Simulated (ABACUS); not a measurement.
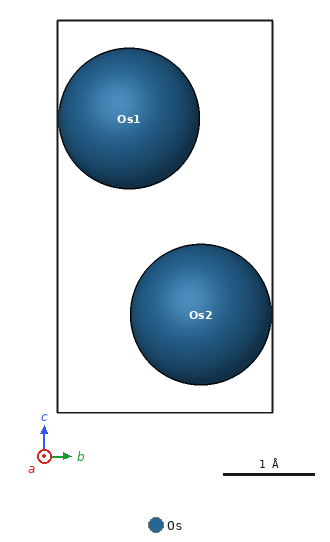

Figure 1. The structure as given in the input (spheres-only view of the cell of the calculation, along the a axis; atoms are numbered from 1 in the order of the input).

**Band-structure run of Os**

- system: Os (P6₃/mmc, 2 atoms in the cell)
- method: Kohn-Sham DFT of a periodic cell, PBE, unnamed-code NC PBE, no spin polarisation (ABACUS 3.10.1)

The structure derives from an entry of the Crystallography Open Database. It belongs to a series of runs on one base structure; here: bands on the converged density.

## Input
```
INPUT_PARAMETERS
suffix              Os
calculation         nscf
basis_type          lcao
pseudo_dir          ./
orbital_dir         ./
symmetry            -1
dft_functional      pbe
ecutwfc             100.0
pseudo_rcut         10
nspin               1
nbands              26
ks_solver           genelpa
smearing_method     fd
smearing_sigma      0.00367493
scf_thr             1e-07
scf_nmax            100
mixing_type         broyden
mixing_beta         0.7
init_chg            file
out_band            1
```

## File STRU
```
ATOMIC_SPECIES
Os 190.2300 Os.upf

NUMERICAL_ORBITAL
Os_confined-atom_7au_4s3p3d1f.orb

LATTICE_CONSTANT
1.8897261246

LATTICE_VECTORS
2.7341000000 0.0000000000 0.0000000000
-1.3670500000 2.3678000565 0.0000000000
0.0000000000 0.0000000000 4.3197000000

ATOMIC_POSITIONS
Direct

Os
0.0
2
0.6666666667 0.3333333333 0.7500000000 1 1 1
0.3333333333 0.6666666667 0.2500000000 1 1 1
```

## File KPT
```
K_POINTS
12
Line
0.00000000 0.00000000 0.00000000 10 // G
0.50000000 0.00000000 0.00000000 10 // M
0.33333333 0.33333333 0.00000000 10 // K
0.00000000 0.00000000 0.00000000 10 // G
0.00000000 0.00000000 0.50000000 10 // A
0.50000000 0.00000000 0.50000000 10 // L
0.33333333 0.33333333 0.50000000 10 // H
0.00000000 0.00000000 0.50000000 1 // A
0.50000000 0.00000000 0.50000000 10 // L
0.50000000 0.00000000 0.00000000 1 // M
0.33333333 0.33333333 0.00000000 10 // K
0.33333333 0.33333333 0.50000000 1 // H
```

Machine: 4 threads of AMD EPYC (Zen 5), 16 GiB of memory available, shared host.

Launched with:
```bash
OMP_NUM_THREADS=1 mpirun -np 4 abacus > log
```

## Log
```
ABACUS v3.10.1

               Atomic-orbital Based Ab-initio Computation at UStc

 ------------------------------------------------------------------------------------

 READING GENERAL INFORMATION
                           global_out_dir = OUT.Os/
                           global_in_card = INPUT
                               pseudo_dir = ./
                              orbital_dir = ./
                                    DSIZE = 4
                                    GSIZE = 1

 READING UNITCELL INFORMATION
                                    ntype = 1
                  lattice constant (Bohr) = 1.88973
              lattice constant (Angstrom) = 1

 READING ATOM TYPE 1
                               atom label = Os
                      L=0, number of zeta = 4
                      L=1, number of zeta = 3
                      L=2, number of zeta = 3
                      L=3, number of zeta = 1
             number of atom for this type = 2

                        TOTAL ATOM NUMBER = 2
DIRECT COORDINATES
    atom                   x                   y                   z     mag                  vx                  vy                  vz
taud_Os1            0.6666666667        0.3333333333        0.7500000000  0.0000        0.0000000000        0.0000000000        0.0000000000
taud_Os2            0.3333333333        0.6666666667        0.2500000000  0.0000        0.0000000000        0.0000000000        0.0000000000

                          Volume (Bohr^3) = 188.716
                             Volume (A^3) = 27.9648

 Lattice vectors: (Cartesian coordinate: in unit of a_0)
              +2.7341                  +0                  +0
             -1.36705             +2.3678                  +0
                   +0                  +0             +4.3197
 Reciprocal vectors: (Cartesian coordinate: in unit of 2 pi/a_0)
            +0.365751           +0.211166                  -0
                   -0           +0.422333                  -0
                   +0                  -0           +0.231498
 The esolver type has been set to : ksdft_lcao

                PAO radial cut off (Bohr) = 10

 Read in pseudopotential file is Os.upf
                     pseudopotential type = NC
          exchange-correlation functional = PBE
                 nonlocal core correction = 1
                        valence electrons = 16
                                     lmax = 3
                           number of zeta = 4
                     number of projectors = 8
                           L of projector = 0
                           L of projector = 0
                           L of projector = 1
                           L of projector = 1
                           L of projector = 2
                           L of projector = 2
                           L of projector = 3
                           L of projector = 3
     initial pseudo atomic orbital number = 20

 SETUP THE ELECTRONS NUMBER
            electron number of element Os = 16
      total electron number of element Os = 32
            AUTOSET number of electrons:  = 32
                           occupied bands = 16
                                   NLOCAL = 70
                                   NBANDS = 26
                                   NBANDS = 26
                                   NLOCAL = 70

%%%%%%%%%%%%%%%%%%%%%%%%%%%%%%%%%%%%%%%%%%%%%%%%%%%%%%%%%%%%%%%%%%%%%%%%%%%%%%%%%%%%%%%%%%%%%%%%%%%%%%%%%%
 Warning: the number of valence electrons in pseudopotential > 8 for Os: [Xe] 4f14 5d6 6s2
 Pseudopotentials with additional electrons can yield (more) accurate outcomes, but may be less efficient.
 If you're confident that your chosen pseudopotential is appropriate, you can safely ignore this warning.
%%%%%%%%%%%%%%%%%%%%%%%%%%%%%%%%%%%%%%%%%%%%%%%%%%%%%%%%%%%%%%%%%%%%%%%%%%%%%%%%%%%%%%%%%%%%%%%%%%%%%%%%%%

 SETUP THE PLANE WAVE BASIS
 energy cutoff for charge/potential (unit:Ry) = 400
            fft grid for charge/potential = [ 36, 36, 54 ]
                        fft grid division = [ 4, 4, 2 ]
        big fft grid for charge/potential = [ 9, 9, 27 ]
                                     nbxx = 567
                                     nrxx = 18144

 SETUP PLANE WAVES FOR CHARGE/POTENTIAL
                    number of plane waves = 25563
                         number of sticks = 745

 PARALLEL PW FOR CHARGE/POTENTIAL
     PROC   COLUMNS(POT)             PW
        1            186           6390
        2            186           6390
        3            186           6390
        4            187           6393
 --------------- sum -------------------
        4            745          25563
                            number of |g| = 1136
                                  max |g| = 36.1754
                                  min |g| = 0.535095

----------- Double Check Mixing Parameters Begin ------------
mixing_type: broyden
mixing_beta: 0.7
mixing_gg0: 1
mixing_gg0_min: 0.1
mixing_ndim: 8
----------- Double Check Mixing Parameters End ------------

 SETUP K-POINTS
                                    nspin = 1
                                   nkstot = 93
K-POINTS DIRECT COORDINATES
 KPOINTS    DIRECT_X    DIRECT_Y    DIRECT_Z  WEIGHT
       1  0.00000000  0.00000000  0.00000000  1.0000
       2  0.05000000  0.00000000  0.00000000  1.0000
       3  0.10000000  0.00000000  0.00000000  1.0000
       4  0.15000000  0.00000000  0.00000000  1.0000
       5  0.20000000  0.00000000  0.00000000  1.0000
       6  0.25000000  0.00000000  0.00000000  1.0000
       7  0.30000000  0.00000000  0.00000000  1.0000
       8  0.35000000  0.00000000  0.00000000  1.0000
       9  0.40000000  0.00000000  0.00000000  1.0000
      10  0.45000000  0.00000000  0.00000000  1.0000
      11  0.50000000  0.00000000  0.00000000  1.0000
      12  0.48333333  0.03333333  0.00000000  1.0000
      13  0.46666667  0.06666667  0.00000000  1.0000
      14  0.45000000  0.10000000  0.00000000  1.0000
      15  0.43333333  0.13333333  0.00000000  1.0000
      16  0.41666666  0.16666666  0.00000000  1.0000
      17  0.40000000  0.20000000  0.00000000  1.0000
      18  0.38333333  0.23333333  0.00000000  1.0000
      19  0.36666666  0.26666666  0.00000000  1.0000
      20  0.35000000  0.30000000  0.00000000  1.0000
      21  0.33333333  0.33333333  0.00000000  1.0000
      22  0.30000000  0.30000000  0.00000000  1.0000
      23  0.26666666  0.26666666  0.00000000  1.0000
      24  0.23333333  0.23333333  0.00000000  1.0000
      25  0.20000000  0.20000000  0.00000000  1.0000
      26  0.16666666  0.16666666  0.00000000  1.0000
      27  0.13333333  0.13333333  0.00000000  1.0000
      28  0.10000000  0.10000000  0.00000000  1.0000
      29  0.06666667  0.06666667  0.00000000  1.0000
      30  0.03333333  0.03333333  0.00000000  1.0000
[... 63 further k points ...]

           k-point number in this process = 93
       minimum distributed K point number = 93

[... K-POINTS CARTESIAN COORDINATES: 93 rows ...]

[... K-POINTS DIRECT COORDINATES: 93 rows ...]

 SETUP PLANE WAVES FOR WAVE FUNCTIONS
     energy cutoff for wavefunc (unit:Ry) = 100
              fft grid for wave functions = [ 36, 36, 54 ]
                    number of plane waves = 4115
                         number of sticks = 211

 PARALLEL PW FOR WAVE FUNCTIONS
     PROC   COLUMNS(POT)             PW
        1             53           1029
        2             53           1031
        3             53           1031
        4             52           1024
 --------------- sum -------------------
        4            211           4115

 SET NONLOCAL PSEUDOPOTENTIAL PROJECTORS
 max number of nonlocal projetors among all species is 8

 -------------------------------------------
 NONSELF-CONSISTENT
 -------------------------------------------

 SETUP SEARCHING RADIUS FOR PROGRAM TO SEARCH ADJACENT ATOMS
                  longest orb rcut (Bohr) = 7
   longest nonlocal projector rcut (Bohr) = 2.3
                     search radius (Bohr) = 18.6
              searching radius is (Bohr)) = 18.6
         searching radius unit is (Bohr)) = 1.89
                         PeriodicBoundary = 1
                        Radius(unit:lat0) = 9.84
                                   glayer = [ 6, 6, 4 ]
                             glayer_minus = [ 5, 5, 3 ]

Find the coordinate range of the input atom(unit:lat0).
                                  min_tau = [ -20.5, -11, -11.9 ]
                                  max_tau = [ 21.9, 13.4, 16.2 ]
                                BoxNumber = [ 11, 11, 7 ]

 SETUP EXTENDED REAL SPACE GRID FOR GRID INTEGRATION
                          real space grid = [ 36, 36, 54 ]
                 big cell numbers in grid = [ 9, 9, 27 ]
             meshcell numbers in big cell = [ 4, 4, 2 ]
                        extended fft grid = [ 15, 15, 24 ]
                dimension of extened grid = [ 40, 40, 76 ]
                            UnitCellTotal = 75
              Atom number in sub-FFT-grid = 2
    Local orbitals number in sub-FFT-grid = 70
                                ParaV.nnr = 139043
                                 init_chg = file
 try to read charge from file
 Read in the charge density: OUT.Os//Os-CHARGE-DENSITY.restart

 LCAO ALGORITHM --------------- ION=   1  ELEC=   1--------------------------------
[... levels at 93 k points of this process ...]

 Density error is 0.00000000000
----------------------------------------------------------
     Energy           Rydberg                 eV
----------------------------------------------------------
 E_KohnSham     -404.4184429303      -5502.3952001401
 E_KS(sigma->0) -404.4181601609      -5502.3913528651
 E_Harris       -404.4184429303      -5502.3952001401
 E_band         -8.9136087614        -121.2758688977
 E_one_elec     -42.0594095233       -572.2476240324
 E_Hartree      44.9974279513        612.2214154820
 E_xc           -82.5962350812       -1123.7794304524
 E_Ewald        -324.7596607383      -4418.5818665874
 E_entropy(-TS) -0.0005655388        -0.0076945500
 E_descf        0.0000000000         0.0000000000
 E_exx          0.0000000000         0.0000000000
 E_Fermi        1.9343324652         26.3179433529
----------------------------------------------------------

 charge density convergence is achieved
 final etot is -5502.3952001 eV
 EFERMI = 26.317943353 eV

 STATE ENERGY(eV) AND OCCUPATIONS    NSPIN == 1
 1/93 kpoint (Cartesian) = 0.0000 0.0000 0.0000 (807 pws)
       1       -60.3570      0.0215054
       2       -60.2406      0.0215054
       3       -20.3371      0.0215054
       4       -19.3849      0.0215054
       5       -19.3849      0.0215054
       6       -19.2057      0.0215054
       7       -19.2057      0.0215054
       8       -19.1630      0.0215054
       9        15.3435      0.0215054
      10        18.4724      0.0215054
      11        23.2317      0.0215054
      12        23.2317      0.0215054
      13        23.4767      0.0215054
      14        24.0729      0.0215054
      15        24.0729      0.0215054
      16        24.7220      0.0215054
      17        24.7220      0.0215054
      18        26.3244      0.0100602
      19        27.9785    8.11149e-17
      20        27.9785    8.11149e-17
      21        35.3369    9.88080e-81
      22        39.6854        0.00000
      23        42.0528        0.00000
      24        43.3082        0.00000
      25        48.0781        0.00000
      26        48.0781        0.00000

 2/93 kpoint (Cartesian) = 0.018288 0.010558 0.0000 (805 pws)
       1       -60.3550      0.0215054
       2       -60.2398      0.0215054
       3       -20.3285      0.0215054
       4       -19.4034      0.0215054
       5       -19.3912      0.0215054
       6       -19.2252      0.0215054
       7       -19.2083      0.0215054
       8       -19.1671      0.0215054
       9        15.4444      0.0215054
      10        18.5639      0.0215054
      11        22.9780      0.0215054
      12        23.3206      0.0215054
      13        23.7008      0.0215054
      14        24.0090      0.0215054
      15        24.1562      0.0215054
      16        24.6008      0.0215054
      17        24.6478      0.0215054
      18        25.7982      0.0215047
      19        28.0316    2.80746e-17
      20        28.6507    1.17555e-22
      21        35.3317    1.09713e-80
      22        39.8816        0.00000
      23        42.1828        0.00000
      24        43.4767        0.00000
      25        47.2958        0.00000
      26        47.5769        0.00000

 3/93 kpoint (Cartesian) = 0.036575 0.021117 0.0000 (810 pws)
       1       -60.3490      0.0215054
       2       -60.2376      0.0215054
       3       -20.3029      0.0215054
       4       -19.4571      0.0215054
       5       -19.4093      0.0215054
       6       -19.2814      0.0215054
       7       -19.2160      0.0215054
       8       -19.1796      0.0215054
       9        15.7437      0.0215054
      10        18.8237      0.0215054
      11        22.5987      0.0215054
      12        23.5848      0.0215054
      13        23.8061      0.0215054
      14        24.0504      0.0215054
      15        24.1220      0.0215054
      16        24.4030      0.0215054
      17        24.4472      0.0215054
      18        25.1647      0.0215054
      19        28.1700    1.75956e-18
      20        29.8444    5.03999e-33
      21        35.2995    2.08818e-80
      22        40.4651        0.00000
      23        42.5439        0.00000
      24        43.9752        0.00000
      25        45.8483        0.00000
      26        46.4123        0.00000

 4/93 kpoint (Cartesian) = 0.054863 0.031675 0.0000 (814 pws)
       1       -60.3396      0.0215054
       2       -60.2343      0.0215054
       3       -20.2617      0.0215054
       4       -19.5407      0.0215054
       5       -19.4369      0.0215054
       6       -19.3676      0.0215054
       7       -19.2285      0.0215054
       8       -19.2005      0.0215054
       9        16.2203      0.0215054
      10        19.2002      0.0215054
      11        22.2173      0.0215054
      12        23.3150      0.0215054
      13        23.5676      0.0215054
      14        24.0159      0.0215054
      15        24.1685      0.0215054
      16        24.4352      0.0215054
      17        24.8036      0.0215054
      18        24.8154      0.0215054
      19        28.3503    4.77988e-20
      20        31.1529    2.17153e-44
      21        35.2093    1.26792e-79
      22        41.2735        0.00000
      23        42.9308        0.00000
      24        44.5870        0.00000
      25        44.7423        0.00000
      26        45.2948        0.00000

 5/93 kpoint (Cartesian) = 0.073150 0.042233 0.0000 (816 pws)
       1       -60.3274      0.0215054
       2       -60.2304      0.0215054
       3       -20.2069      0.0215054
       4       -19.6460      0.0215054
       5       -19.4740      0.0215054
       6       -19.4708      0.0215054
       7       -19.2449      0.0215054
       8       -19.2296      0.0215054
       9        16.8326      0.0215054
      10        19.5760      0.0215054
      11        21.9393      0.0215054
      12        22.4673      0.0215054
      13        23.3419      0.0215054
      14        23.8587      0.0215054
      15        24.5578      0.0215054
      16        24.5990      0.0215054
      17        24.9208      0.0215054
      18        25.3410      0.0215054
      19        28.5334    1.22909e-21
      20        32.4953    4.75273e-56
      21        35.0499    3.07252e-78
      22        41.5056        0.00000
      23        42.6090        0.00000
      24        44.1026        0.00000
      25        44.3193        0.00000
      26        44.6755        0.00000

 6/93 kpoint (Cartesian) = 0.091438 0.052792 0.0000 (818 pws)
       1       -60.3133      0.0215054
       2       -60.2266      0.0215054
       3       -20.1413      0.0215054
       4       -19.7625      0.0215054
       5       -19.5892      0.0215054
       6       -19.5074      0.0215054
       7       -19.2667      0.0215054
       8       -19.2639      0.0215054
       9        17.5145      0.0215054
      10        19.7609      0.0215054
      11        21.6954      0.0215054
      12        21.9051      0.0215054
      13        23.2447      0.0215054
      14        23.5535      0.0215054
      15        24.3259      0.0215054
      16        25.3095      0.0215054
      17        25.5338      0.0215054
      18        25.9894      0.0214753
      19        28.6950    4.84674e-23
      20        33.8267    1.29560e-67
      21        34.8486    1.72360e-76
      22        40.2846        0.00000
      23        41.7716        0.00000
      24        42.7235        0.00000
      25        45.2613        0.00000
      26        45.2865        0.00000

[... levels at 87 further k points ...]

 --------------------------------------------
 !FINAL_ETOT_IS -5502.395200140097 eV
 --------------------------------------------

 Output bands in file: OUT.Os/BANDS_1.dat
```

## Standard output
```
ABACUS v3.10.1

               Atomic-orbital Based Ab-initio Computation at UStc

%%%%%%%%%%%%%%%%%%%%%%%%%%%%%%%%%%%%%%%%%%%%%%%%%%%%%%%%%%%%%%%%%%%%%%%%%%%%%%%%%%%%%%%%%%%%%%%%%%%%%%%%%
 Warning: the number of valence electrons in pseudopotential > 8 for Os: [Xe] 4f14 5d6 6s2
 Pseudopotentials with additional electrons can yield (more) accurate outcomes, but may be less efficient.
 If you're confident that your chosen pseudopotential is appropriate, you can safely ignore this warning.
%%%%%%%%%%%%%%%%%%%%%%%%%%%%%%%%%%%%%%%%%%%%%%%%%%%%%%%%%%%%%%%%%%%%%%%%%%%%%%%%%%%%%%%%%%%%%%%%%%%%%%%%%

 UNIFORM GRID DIM        : 36 * 36 * 54
 UNIFORM GRID DIM(BIG)   : 9 * 9 * 27
 ---------------------------------------------------------
 ---------------------------------------------------------
 SPIN    KPOINTS         PROCESSORS  THREADS     NBASE
 1       93              4           4           70
 ---------------------------------------------------------
 Use Systematically Improvable Atomic bases
 ---------------------------------------------------------
 ELEMENT ORBITALS        NBASE       NATOM       XC
 Os      4s3p3d1f-7au    35          2
 ---------------------------------------------------------
 Initial plane wave basis and FFT box
 ---------------------------------------------------------
 -------------------------------------------
 NONSELF-CONSISTENT :
 -------------------------------------------
 START CHARGE      : file
 ITER       ETOT/eV          EDIFF/eV         DRHO     TIME/s
 GE1     -5.50239520e+03   0.00000000e+00   0.0000e+00   0.60
```

## Results in brief

| quantity | value |
| --- | --- |
| outcome | converged |
| space group (tolerance 0.01 Å) | P6₃/mmc (194) |
| electrons treated | 32 |
| Fermi energy of the self-consistent step | 26.343 eV |
| wall time | 0.91 s (CPU time 3.5 s) |
| peak memory | 0.44 GiB |

## Remarks

Points of doubt noted for this run: home made orbitals. Spin–orbit coupling is left out, which matters for Os.
